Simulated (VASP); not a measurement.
# CdF₂: electron bands, by element

CdF₂ in the cubic space group Fm3̄m, with a = 5.584 Å. Computed with RPBE in VASP (8 × 8 × 8 k-points). The size of the dots shows how much of each state lies on each element, as shares of the weight projected on atoms.

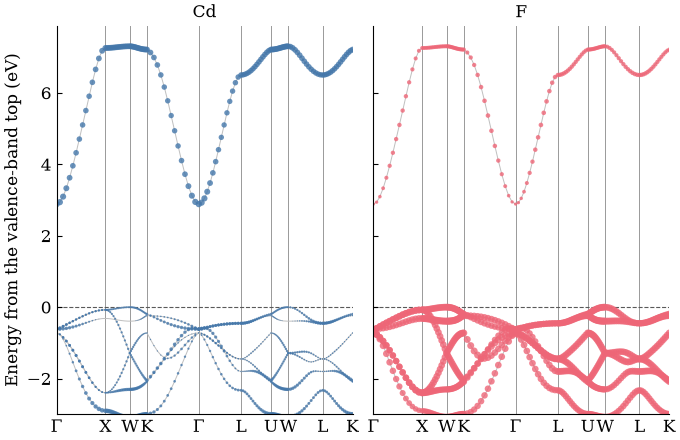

At the valence-band top, at W, 92 % of the weight lies on F and 8 % on Cd. At the conduction-band bottom, at Γ, 80 % of the weight lies on Cd and 20 % on F. Along this path the valence-band top lies at W and the conduction-band bottom at Γ. That makes an indirect gap of 2.89 eV. Vertical transitions start at 3.50 eV, at Γ. Gaps from RPBE tend to fall short of measured ones, often by a third or more. Spin–orbit coupling isn't included.

Measured cost: 3.8 min on 1 MPI rank of AMD EPYC 7R43 (Zen 3), shared host (VASP, SCF and bands, RPBE, CdF2, 3 atoms, k-mesh 8×8×8, cutoff 520 eV).
